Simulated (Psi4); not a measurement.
# CO (carbon monoxide) at DSD-PBEP86/aug-cc-pVTZ (density fitting for correlation)

What is the vertical ionisation energy of CO (carbon monoxide) at DSD-PBEP86/aug-cc-pVTZ (density fitting for correlation)? 

The results are computed with Psi4 1.11.

2 further runs of the same task are left out: 1 that didn't finish, 1 set aside as unsound or not needed.

**Measured values to compare with.**

From NIST CCCBDB, for the gas: vertical ionisation energy 14.01 eV.

The runs below are set against these values where they give the same quantity.

## 1. The system as given

CO has 2 atoms, charge 0, and is taken as a singlet. As SMILES, `[C-]#[O+]`. The coordinates come from a PBE0-D4/def2-TZVP relaxation.

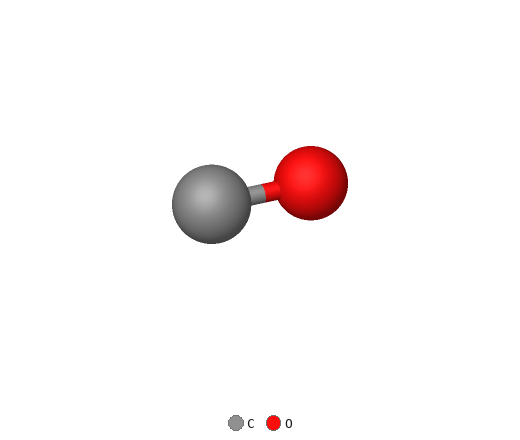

Viewed from a chosen angle; carbon grey, oxygen red.

## 2. The energy at DSD-PBEP86/aug-cc-pVTZ (density fitting for correlation)

The input, job.json:

```json
{
 "schema_name": "qcschema_input",
 "schema_version": 1,
 "molecule": {
  "schema_name": "qcschema_molecule",
  "schema_version": 2,
  "symbols": ["C", "O"],
  "geometry": [0.90687957, -0.29309652, 0.4671403, -0.90687957, 0.29309652, -0.4671403],
  "molecular_charge": 0,
  "molecular_multiplicity": 1,
  "fix_symmetry": "c1",
  "fix_com": true,
  "fix_orientation": true
 },
 "driver": "energy",
 "model": {
  "method": "dsd-pbep86",
  "basis": "aug-cc-pVTZ"
 },
 "keywords": {
  "puream": true,
  "e_convergence": 1e-09,
  "d_convergence": 1e-08,
  "scf_type": "pk",
  "dft_radial_points": 99,
  "dft_spherical_points": 590,
  "num_frozen_docc": 2
 }
}
```

Run with:

```
$ psi4 --qcschema job.json -n 1 --memory 1600MB
```

stdout (excerpt; [...] marks lines left out):

```text
[...]
  Running in c1 symmetry.
[...]
  Nuclear repulsion =   22.611783245024757
[...]
  Multiplicity = 1
[...]
  Nalpha       = 7
  Nbeta        = 7
[...]
    Number of basis functions: 92
[...]
   @RKS iter   1:  -112.96644683767254   -7.36938e-01   3.37687e-03 ADIIS/DIIS
[...]
   @RKS iter   9:  -112.99631451273453   -2.91323e-12   3.79698e-09 DIIS
[...]
    Orbital Energies [Eh]
    ---------------------
    Doubly Occupied:
       1A    -20.170601     2A    -10.985201     3A     -1.409672
       4A     -0.732900     5A     -0.592583     6A     -0.592583
       7A     -0.498363
[...]
  @RKS Final Energy:  -112.99631451273453
   => Energetics <=
    Nuclear Repulsion Energy =             22.6117832450247569
    One-Electron Energy =                -198.4286395294458885
    Two-Electron Energy =                  66.7666382144803663
    DFT Exchange-Correlation Energy =      -3.9460964427937602
    Empirical Dispersion Energy =           0.0000000000000000
    VV10 Nonlocal Energy =                  0.0000000000000000
    Total Energy =                       -112.9963145127345285
[...]
 Multipole Moments:
 ------------------------------------------------------------------------------------
     Multipole            Electronic (a.u.)      Nuclear  (a.u.)        Total (a.u.)
 ------------------------------------------------------------------------------------
 L = 1.  Multiply by 2.5417464519 to convert [e a0] to [Debye]
 Dipole X            :          1.8510116           -1.8137591            0.0372525
 Dipole Y            :         -0.5982328            0.5861930           -0.0120397
 Dipole Z            :          0.9534696           -0.9342806            0.0191890
 Magnitude           :                                                    0.0435996
[...]
```

The result, in JSON:

```text
{
 "driver": "energy",
 "model": {
  "method": "dsd-pbep86",
  "basis": "aug-cc-pVTZ"
 },
 "success": true,
 "return_result": -113.18698436269138,
 "properties": {
  "calcinfo_nbasis": 92,
  "calcinfo_nmo": 92,
  "calcinfo_nalpha": 7,
  "calcinfo_nbeta": 7,
  "calcinfo_natom": 2,
  "nuclear_repulsion_energy": 22.611783245024757,
  "return_energy": -113.18698436269138,
  "scf_one_electron_energy": -198.4286395294459,
  "scf_two_electron_energy": 66.76663821448037,
  "scf_xc_energy": -3.94609644279376,
  "scf_dipole_moment": [0.03725250167078453, -0.012039722761661542, 0.01918903609909539],
  "scf_total_energy": -112.99631451273453,
  "scf_iterations": 9
 }
}
```

Wall time 4.2 s (1 thread of Intel Xeon 6975P-C (Granite Rapids), shared host); peak memory 0.66 GiB.

## 3. The doublet cation

The input, job.dat:

```
memory 1.6 GB

molecule system {
  1 2
  C      0.479900    -0.155100     0.247200
  O     -0.479900     0.155100    -0.247200
  symmetry c1
  no_reorient
  no_com
}

set basis aug-cc-pVTZ
set reference uks
set puream true
set e_convergence 1e-09
set d_convergence 1e-08
set scf_type pk
set dft_radial_points 99
set dft_spherical_points 590
set num_frozen_docc 2
set maxiter 100

energy("dsd-pbep86")
```

Run with:

```
$ psi4 job.dat job.out -n 1
```

job.out (excerpt; [...] marks lines left out):

```text
[...]
  Running in c1 symmetry.
[...]
  Nuclear repulsion =   22.611783293223226
[...]
  Multiplicity = 2
[...]
  Nalpha       = 7
  Nbeta        = 6
[...]
    Number of basis functions: 92
[...]
   @UKS iter   1:  -112.39165162771381   -1.62143e-01   4.84913e-03 DIIS/ADIIS
[...]
   @UKS iter  13:  -112.49507965917938   -5.82645e-12   5.27581e-09 DIIS
[...]
   @S^2 Observed:                8.412153118E-01
[...]
    Orbital Energies [Eh]
    ---------------------
    Alpha Occupied:
       1A    -20.577900     2A    -11.493987     3A     -1.789871
       4A     -1.127543     5A     -1.008470     6A     -0.954778
       7A     -0.954778
    Alpha Virtual:
       8A     -0.317241     9A     -0.317241    10A     -0.136613
      11A     -0.104011    12A     -0.094162    13A     -0.094162
      14A     -0.018734    15A      0.008362    16A      0.008362
      17A      0.028171    18A      0.028171    19A      0.042206
      20A      0.118498    21A      0.133303    22A      0.133303
      23A      0.208240    24A      0.208240    25A      0.215607
[...]
  @UKS Final Energy:  -112.49507965917938
   => Energetics <=
    Nuclear Repulsion Energy =             22.6117832932232261
    One-Electron Energy =                -192.6856866466811198
    Two-Electron Energy =                  61.4196835070796539
    DFT Exchange-Correlation Energy =      -3.8408598128011380
    Empirical Dispersion Energy =           0.0000000000000000
    VV10 Nonlocal Energy =                  0.0000000000000000
    Total Energy =                       -112.4950796591793818
[...]
 Multipole Moments:
 ------------------------------------------------------------------------------------
     Multipole            Electronic (a.u.)      Nuclear  (a.u.)        Total (a.u.)
 ------------------------------------------------------------------------------------
 L = 1.  Multiply by 2.5417464519 to convert [e a0] to [Debye]
 Dipole X            :          2.7141601           -1.8137591            0.9004010
 Dipole Y            :         -0.8771957            0.5861930           -0.2910027
 Dipole Z            :          1.3980837           -0.9342806            0.4638031
 Magnitude           :                                                    1.0538111
[...]
```

Run time: 7.2 s. Hardware: 1 thread of Intel Xeon 6975P-C (Granite Rapids), shared host; peak memory 0.66 GiB.

## 4. What came out

Level: DSD-PBEP86/aug-cc-pVTZ (density fitting for correlation), 2 core orbitals frozen.

```
                                                                quantity          value
                                                singlet CO: total energy  -113.18698 Eh
                           singlet CO: HOMO energy (SCF part's orbitals)      -13.56 eV
                           singlet CO: LUMO energy (SCF part's orbitals)        1.30 eV
                         singlet CO: HOMO–LUMO gap (SCF part's orbitals)       14.87 eV
                                            doublet cation: total energy  -112.67089 Eh
doublet cation: HOMO energy (SCF part's orbitals) (highest over α and β)      -25.98 eV
 doublet cation: LUMO energy (SCF part's orbitals) (lowest over α and β)      -13.62 eV
                                                    doublet cation: ⟨S²⟩          0.841
                      vertical ionisation energy (to the doublet cation)      14.044 eV
```

In words: Removing an electron at fixed nuclei costs 14.04 eV (324 kcal/mol). The negative HOMO energy of the first species, 13.56 eV, lies 0.48 eV below that difference. The measured vertical value is 14.01 eV (NIST CCCBDB): this level is 0.03 eV (0.2 %) too high.
